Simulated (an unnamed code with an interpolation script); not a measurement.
# What G₀W₀ does to the density of states of CaTiO₃

CaTiO₃ (space group I4/mcm, No. 140), a = 5.498 Å and c = 7.783 Å. LDA levels and G₀W₀ quasiparticle levels, both computed with an electronic-structure code and interpolated to a dense mesh through Wannier functions; each level is drawn as a Gaussian (σ = 0.21 eV), and only the bands next to the gap are shown, the empty ones as far up as the interpolation can be trusted.

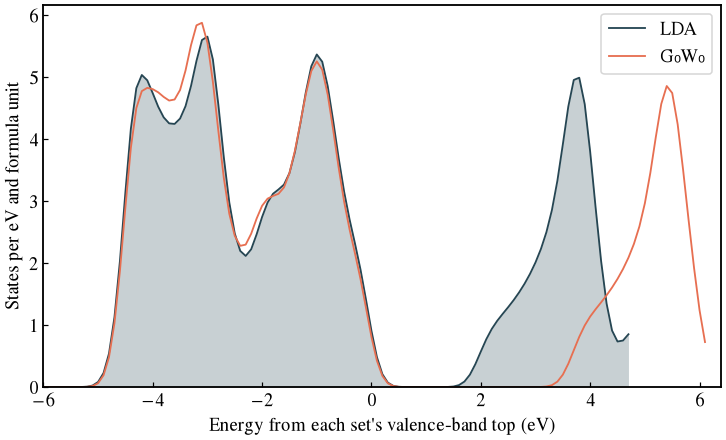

The quasiparticle correction widens the gap from 1.86 to 3.56 eV. The filled bands in the plot are 4.81 eV wide in LDA and 4.75 eV in G₀W₀. With larger bases and denser meshes the G₀W₀ gap would still shift a little. It also depends on the LDA levels that it starts from.

Measured cost of this study's runs, whether or not they are used above (LDA, CaTiO3, 10 atoms, k-mesh 4×4×4, cutoff 420 eV), all on 1 × NVIDIA H100 80GB HBM3 (shared by up to 6 runs) with 3 threads of AMD EPYC 7R13 (Zen 3), shared host:

| run | empty bands | screening cutoff | frequencies | wall time |
| --- | --- | --- | --- | --- |
| SCF and Wannier overlaps | – | – | – | 38 s |
| G0W0 | 490 | 150 eV | contour deformation | 1.8 min |
